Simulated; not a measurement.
**SnS2 (P-3m1): G0W0 under other settings**

Aim: change settings of a G0W0 run on SnS2 (P-3m1) and see what moves.

Calculated with an electronic-structure code; G0W0 on PBE, plane waves, PAW.

### Step 1. Set-up

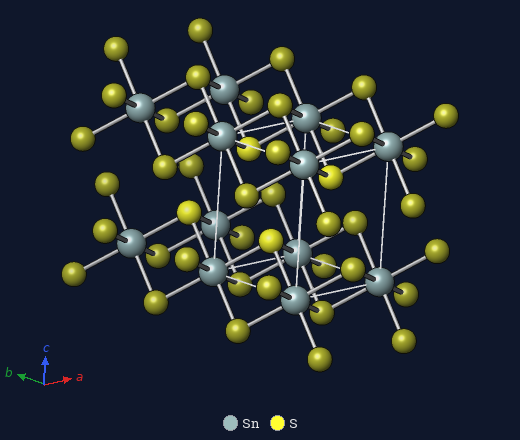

Start, viewed from a free direction; tin teal, sulfur yellow. 1×2×1 cells are drawn. Some periodic images of atoms are drawn too.

Geometry: measured lattice cell, ions relaxed with PBE; the structure entry is the Materials Project's. The runs that relaxed it are not among those shown. The default PAW set here is soft_2. Its files were made with PBE.

### Step 2. The base run: 6×6×2 mesh, 202 empty bands, screening to 120 eV

Now the one-shot GW correction: screening in the RPA, then the self-energy of the levels asked for.

Contents of input.yaml:

```yaml
crystal:
  lattice:
    - [3.6456, 0.0, 0.0]
    - [-1.8228, 3.157182, 0.0]
    - [0.0, 0.0, 5.8934]
  atoms:
    - { symbol: Sn, position: [0.0, 0.0, 0.0] }
    - { symbol: S, position: [0.3333333333, 0.6666666667, 0.252241485] }
    - { symbol: S, position: [0.6666666667, 0.3333333333, 0.747758515] }
kpoints:
  mp_grid: { grid: [6, 6, 2] }
hamiltonian:
  xc: pbe
scf:
  occupations: { method: fixed }
gw:
  n_empty_bands: 202
  ecut_chi: 120
  qp_bands: [v2, c2]
  qp_kpoints: band_edges
  screening: { model: contour_deformation }
```

Run with:

```console
> dft run input.yaml --threads 3 --pin off --max-ram 92160MiB --backend cuda --events-out ev --progress --plain --runs-dir out --devices 1 --max-vram 13GiB
```

Numbers of over 12 decimals in the logs are rounded to 6 here.

The program printed:

```text
GPUs: using 1 of 1 available (devices: 1).
Engine: dft, x86_64-unknown-linux-gnu
Pseudopotentials: kind: paw
Pseudopotential: Sn, paw, valence charge 14, recommended cutoff 420 eV (normal), Sn.paw
Pseudopotential: S, paw, valence charge 6, recommended cutoff 420 eV (normal), S.paw
Functional definition: PBE
  parameter kappa = 0.804
  parameter beta = 0.066725
  exchange = pbe_x(kappa = kappa, mu = beta*pi^2/3)
  correlation = pbe_c(beta = beta)
device memory: the entry about to start is reckoned to put 0.5 GiB on a device that reports 28.8 GiB free (of which the cap on the GPU budget leaves the run 13.0 GiB)
GPU FFT provider: cuFFT
GPU libraries: cuBLAS 13.8.2, cuFFT 12.4.0, cuSOLVER 12.3.4
Crystal: 3 atoms, lattice volume = 67.832 Å³
Basis set: ecut = 420 eV, 1315 PW (Γ)
Bands: 17, of which v1, the nominal top of the filled ones, is band 13 counted from 1 (12 counted from 0)
Symmetry: 12 space group operations
Space group: P-3m1 (ITA 164), of the structure as read, at distance tolerance 4.1e-5 Å
k-points: 14 of 72
Non-local potential: Sn, projectors of the file, l = 0: 2, l = 1: 2, l = 2: 2, l = 3: 2
Non-local potential: S, projectors of the file, l = 0: 2, l = 1: 2, l = 2: 2
PAW form: soft (Blöchl's): semilocal exchange-correlation on the pseudo side does not see the compensation charge
PAW one-centre angular grid: Sn, 590 points (default); XC on 64 Gauss nodes
PAW one-centre angular grid: S, 110 points (default); XC on 64 Gauss nodes
Initial density: superposition of atomic densities (neutral atoms: chi_scale 0, normalization atom), corrected by the library's trained network
Initial wavefunctions: pseudopotential atomic-orbital guess
GPU buffer pool allocated for 25000 grid points (all kernels)
GPU transforms: local potential and band sums: pruned to the plane-wave sphere, on 25×25×40
Functional: x = pbe(κ = 0.804, μ = 0.219515), c = pbe(β = 0.066725)
SCF iter   1: F=—  HF=-7829.414401 eV  |F-HF|=—  |Δ(HF+E_count)|=         —  Δρ=1.08e-3  dr2=6.30e-4  ethr=1.77e-3  ⟨swp⟩=5.0  Hψ=1124  notcnv=0  defer=24
preconditioner: auto → Resta (q_TF=auto, 2.325 Å⁻¹)  ε∞=3.1  [insulator: Δε(μ)=1.468 eV  Ē_g=16.036 eV  n_scr=22 (ndim 8)  ℏωp=23.0 eV  f_vac=0.022  ε∞_Penn≈3.1]
SCF iter   2: F=—  HF=-7829.413855 eV  |F-HF|=—  |Δ(HF+E_count)|=   5.46e-4  Δρ=5.80e-4  dr2=2.26e-4  ethr=2.42e-6  ⟨swp⟩=2.0  Hψ=562  notcnv=0  defer=26
SCF iter   3: F=—  HF=-7829.414029 eV  |F-HF|=—  |Δ(HF+E_count)|=   1.74e-4  Δρ=3.57e-4  dr2=5.80e-5  ethr=8.70e-7  ⟨swp⟩=2.0  Hψ=450  notcnv=0  defer=26
SCF iter   4: F=—  HF=-7829.413997 eV  |F-HF|=—  |Δ(HF+E_count)|=   3.21e-5  Δρ=1.45e-4  dr2=1.01e-5  ethr=2.23e-7  ⟨swp⟩=2.0  Hψ=326  notcnv=0  defer=25
[...]
E_nonlocal   = 27.055203
  E_hartree    = 836.480436
  E_xc         = -574.901232
  E_vxc        = -269.015905  (∫ρ·V_xc dr)
  E_paw        = -5343.259641  (= ΣΔE_a)
  E_vpaw       = -374.961473  (= ΣTr[D̂ρ^β])
  E_aug_tail   = 0.000003  (compensation charges beyond the density's cutoff)
  E_ewald      = -1600.611332
  E_smearing   = -0.000000  (= −TS)
  E_closure    = -0.000000  (closes the sum)
  Σ components = -7829.413994   (vs F -7829.413994, Δ=0.00e0)
--- Band table (eV; the first three rows and the last of 14) ---
  k-point 0: bands = [... 9 lower, 5.9449, 6.2053, 6.2053, 6.5233, 8.4550, 10.2352, 11.9967, 11.9967]
  k-point 1: bands = [... 9 lower, 5.8512, 5.8512, 6.3503, 6.3503, 9.6542, 10.3031, 11.7336, 11.7336]
  k-point 2: bands = [... 9 lower, 5.1672, 5.1880, 6.4356, 6.4910, 9.4009, 11.0285, 12.0246, 12.4517]
  k-point 13: bands = [... 9 lower, 2.4940, 2.9747, 6.1863, 6.1863, 9.5310, 11.8046, 11.8046, 13.5502]
--- G₀W₀: contour deformation, 7 samples at zero and on the imaginary axis and 1 off it, 72 q-points, 202 empty bands' worth ---
  eigenvalues of the whole cell's RPA ε∞ on this k-mesh (on a slab, of 1 + 4πα/V) = 5.6729, 8.5668, 8.5668; static W/v taken at q = 0 is 0.143699
  bands read: the sum over 215 bands ends inside a degenerate multiplet in 1 slot, whose members it reads at an even weight; the widest, k=12: bands 215 to 216 (counted from 1) at 1/2 each
  gw.qp_kpoints: band_edges: 12 of 14 stored k-points solved, in 1 pass; an edge of the gap read off the rows below is read off those points alone
    valence top: of the k-points left out ik 9 came nearest to being solved in a further pass, in band 13 (counted from 1, as in the quasiparticle table): it holds the edge there only if its correction is more favourable than any solved in that band by at least 0.656 eV; those differ by 0.093 eV
    conduction bottom: of the k-points left out ik 10 came nearest to being solved in a further pass, in band 14 (counted from 1, as in the quasiparticle table): it holds the edge there only if its correction is more favourable than any solved in that band by at least 0.693 eV; those differ by 0.167 eV
    ik  band        ε_KS         Σx   Σc(E_QP)       V_xc       Z   E_QP_lin       E_QP  E_QP is
     0    12      6.2053   -18.2744     1.9319   -15.8791  0.7334     5.7372     5.7419  root
     0    13      6.5233   -18.5565     2.2506   -15.7730  0.7316     5.9842     5.9904  root
     0    14      8.4550   -11.7042    -3.5542   -15.5570  0.7792     8.7546     8.7536  root
     0    15     10.2352    -7.8283    -4.1254   -12.1885  0.7906    10.4709    10.4699  root
     1    12      6.3503   -18.3556     1.8573   -16.0382  0.7365     5.8859     5.8903  root
     1    13      6.3503   -18.3556     1.8573   -16.0382  0.7365     5.8859     5.8903  root
     1    14      9.6542   -12.1832    -3.8553   -16.4262  0.7598    10.0445    10.0418  root
     1    15     10.3031    -8.1187    -4.1580   -12.5173  0.7891    10.5445    10.5437  root
[...]
13    12      6.1863   -18.2801     2.1848   -15.5683  0.7296     5.6528     5.6593  root
    13    13      6.1863   -18.2801     2.1848   -15.5683  0.7296     5.6528     5.6593  root
    13    14      9.5310   -11.8281    -4.0327   -16.2975  0.7393     9.9736     9.9677  root
    13    15     11.8046    -7.6277    -4.4475   -12.3770  0.7881    12.1075    12.1064  root
[key lines of the parts left out:]
SCF converged after 7 iterations
Free energy (F): -7829.413994 eV
Fermi energy:    6.523252 eV
```

It took 12 s on 1 × NVIDIA H100 80GB HBM3 (shared by 6 runs) with 3 threads of AMD EPYC 7R13 (Zen 3), shared host; peak memory 1.2 GiB; 18 s of CPU time.

In the SCF lines HF is the Harris–Foulkes energy and dr2 the Hartree energy of the density residual, in eV; the loop may stop once dr2 is under the threshold and the program's other checks hold. Hψ counts applications of the Hamiltonian.

Numbers from this step:

```
bands summed                                 : 215
RPA ε∞ on this mesh (eigenvalues)            : 5.673, 8.567, 8.567
plane waves in the screening matrix          : 197
q-points in the mesh                         : 72
G0W0 gap on the mesh                         : 2.280 eV
k of the valence top                         : 0, 0, 0
k of the conduction bottom                   : 0, -0.5, -0.5
starting gap on the mesh                     : 1.469 eV
Z at the valence top                         : 0.7316
Z at the conduction bottom                   : 0.7682
least direct G0W0 gap on the computed points : 2.757 eV
```

The gap on the mesh goes from 1.47 eV to 2.28 eV, a correction of +0.81 eV. Between the two edge states, bare exchange in place of the xc potential would open the gap by 6.38 eV, and correlation takes back 5.57 eV.

### Step 3. Variant: wider window of levels

Edit input.yaml of step 2 so:

```diff
@@ -16,6 +16,6 @@
 gw:
-  n_empty_bands: 202
-  ecut_chi: 120
-  qp_bands: [v2, c2]
-  qp_kpoints: band_edges
+  n_empty_bands: 154
+  ecut_chi: 100
+  qp_bands: [v8, c6]
+  qp_kpoints: [[0, 0, 0]]
   screening: { model: contour_deformation }
```

The program printed:

```text
GPUs: using 1 of 1 available (devices: 1).
[...]
GPU FFT provider: cuFFT
GPU libraries: cuBLAS 13.8.2, cuFFT 12.4.0, cuSOLVER 12.3.4
Crystal: 3 atoms, lattice volume = 67.832 Å³
Basis set: ecut = 420 eV, 1315 PW (Γ)
Bands: 17, of which v1, the nominal top of the filled ones, is band 13 counted from 1 (12 counted from 0)
[... 1 set-up line as in the run before ...]
[...]
k-points: 14 of 72
[...]
GPU buffer pool allocated for 25000 grid points (all kernels)
[...]
SCF iter   1: F=—  HF=-7829.414401 eV  |F-HF|=—  |Δ(HF+E_count)|=         —  Δρ=1.08e-3  dr2=6.30e-4  ethr=1.77e-3  ⟨swp⟩=5.0  Hψ=1124  notcnv=0  defer=24
[...]
SCF iter   7: F=-7829.413994 eV  HF=-7829.413994 eV  |F-HF|=1.52e-8  |Δ(HF+E_count)|=   1.38e-7  Δρ=5.10e-6  dr2=1.84e-8  ethr=3.85e-10  ⟨swp⟩=6.0  Hψ=980  notcnv=0
SCF 1 converged in 7 iterations: F = -7829.413994 eV  dr2 = 1.84e-8
[...]
NSCF: frozen V_eff on 14 k-points, pencils in batches of 32, up to order 68
[...]
NSCF: frozen V_eff on 14 k-points
G₀W₀ screening: q 1/14
[... further progress lines ...]
SCF converged after 7 iterations
Free energy (F): -7829.413994 eV
[...]
Internal energy: -7829.413994 eV  (E = F + TS)
E sigma→0 (E₀):  -7829.413994 eV
Fermi energy:    6.523252 eV
[...]
--- Band table (eV; the first three rows and the last of 14) ---
  k-point 0: bands = [... 9 lower, 5.9449, 6.2053, 6.2053, 6.5233, 8.4550, 10.2352, 11.9967, 11.9967]
  k-point 1: bands = [... 9 lower, 5.8512, 5.8512, 6.3503, 6.3503, 9.6542, 10.3031, 11.7336, 11.7336]
  k-point 2: bands = [... 9 lower, 5.1672, 5.1880, 6.4356, 6.4910, 9.4009, 11.0285, 12.0246, 12.4517]
  k-point 13: bands = [... 9 lower, 2.4940, 2.9747, 6.1863, 6.1863, 9.5310, 11.8046, 11.8046, 13.5502]
[...]
`?` marks the rows in doubt; gw_qp.tsv's column doubts and the gw_qp event give each row's grounds
[...]
0     6     -7.2292   -23.0127     8.1342   -14.8618  0.5285    -7.2459    -7.2459  root ?
     0     7     -5.2036   -23.8541     7.5818   -16.1888  0.6281    -5.2874    -5.2871  root
     0     8      0.8457   -18.8563     4.0660   -14.1844  0.7141     0.2256     0.2397  root
     0     9      5.9449   -18.0730     2.1334   -15.5154  0.7377     5.5167     5.5206  root
     0    10      5.9449   -18.0730     2.1334   -15.5154  0.7377     5.5167     5.5206  root
     0    11      6.2053   -18.2744     2.0168   -15.8791  0.7345     5.8237     5.8268  root
     0    12      6.2053   -18.2744     2.0168   -15.8791  0.7345     5.8237     5.8268  root
     0    13      6.5233   -18.5565     2.3403   -15.7730  0.7325     6.0759     6.0801  root
     0    14      8.4550   -11.7042    -3.4673   -15.5570  0.7800     8.8422     8.8405  root
     0    15     10.2352    -7.8283    -4.0648   -12.1885  0.7921    10.5323    10.5305  root
     0    16     11.9967    -8.4878    -4.6627   -13.6083  0.7680    12.4565    12.4544  root
     0    17     11.9967    -8.4878    -4.6627   -13.6083  0.7680    12.4565    12.4544  root
     0    18     15.3970    -6.1432    -5.0132   -11.4964  0.7635    15.7380    15.7371  root
     0    19     16.0489    -6.5002    -5.1937   -12.1055  0.7754    16.4635    16.4605  root
```

The job ended after 10 s (1 × NVIDIA H100 80GB HBM3 (shared by 6 runs) with 3 threads; peak memory 1.1 GiB; 9.2 s of CPU time).

Absolute levels on the run's own zero. QP, by row:

| k index | band | KS (eV) | Sigma_x (eV) | Sigma_c (eV) | Vxc (eV) | Z | QP linearised (eV) | QP (eV) | source | doubts |
| --- | --- | --- | --- | --- | --- | --- | --- | --- | --- | --- |
| 0 | 6 | -7.229 | -23.01 | 8.134 | -14.86 | 0.5285 | -7.246 | -7.246 | root | z_under_floor |
| 0 | 7 | -5.204 | -23.85 | 7.582 | -16.19 | 0.6281 | -5.287 | -5.287 | root |  |
| 0 | 8 | 0.8457 | -18.86 | 4.066 | -14.18 | 0.7141 | 0.2256 | 0.2397 | root |  |
| 0 | 9 | 5.945 | -18.07 | 2.133 | -15.52 | 0.7377 | 5.517 | 5.521 | root |  |
| 0 | 10 | 5.945 | -18.07 | 2.133 | -15.52 | 0.7377 | 5.517 | 5.521 | root |  |
| 0 | 11 | 6.205 | -18.27 | 2.017 | -15.88 | 0.7345 | 5.824 | 5.827 | root |  |
| 0 | 12 | 6.205 | -18.27 | 2.017 | -15.88 | 0.7345 | 5.824 | 5.827 | root |  |
| 0 | 13 | 6.523 | -18.56 | 2.34 | -15.77 | 0.7325 | 6.076 | 6.08 | root |  |
| 0 | 14 | 8.455 | -11.7 | -3.467 | -15.56 | 0.78 | 8.842 | 8.841 | root |  |
| 0 | 15 | 10.24 | -7.828 | -4.065 | -12.19 | 0.7921 | 10.53 | 10.53 | root |  |
| 0 | 16 | 12 | -8.488 | -4.663 | -13.61 | 0.768 | 12.46 | 12.45 | root |  |
| 0 | 17 | 12 | -8.488 | -4.663 | -13.61 | 0.768 | 12.46 | 12.45 | root |  |
| 0 | 18 | 15.4 | -6.143 | -5.013 | -11.5 | 0.7635 | 15.74 | 15.74 | root |  |
| 0 | 19 | 16.05 | -6.5 | -5.194 | -12.11 | 0.7754 | 16.46 | 16.46 | root |  |

Against the base:

| setting | base | variant |
| --- | --- | --- |
| empty bands | 202 | 154 |
| screening cutoff (eV) | 120 | 100 |
| levels asked | v2 to c2 | v8 to c6 |
| points asked | band edges | [[0, 0, 0]] |

### Step 4. Results

```yaml
base: 2.28 eV, 12 s
wider_window_of_levels: direct gap at the listed points 2.76 eV, 10 s
```

**Reading.** Wider window of levels: only the listed points were computed; the least direct gap there is 2.76 eV, with empty bands, screening cutoff, levels asked and points asked changed against the base. All runs here use a coarse mesh and modest cutoffs; they test settings and are not final values. The 6×6×2 mesh is coarse for this cell (its supercell is 12 Å along the shortest edge). The RPA ε∞ on it, from the PBE start, is 5.67 and 8.57; such meshes misread the long-range screening, most where the gap is narrow. The many-body steps are scalar-relativistic: spin-orbit coupling is not in them.

[Paths, hosts, dates, memory and timing lines, banners, echoed tables and standing remarks are left out of the program output.]

[Logs are printed without paths, hosts, clocks, repeated set-up lines and the standing remarks that a program may print on its own settings, such as how far it seeks lower states.]

[Runs of the session that timed out or met a known fault of the program may be left out.]

[Cells called generated may have been cut or substituted from an entry of the Crystallography Open Database or the Materials Project.]

[Hosts, paths, dates, database ids (printed as entryN), source tags and the programs' standing remarks are cut or masked in the printed files.]
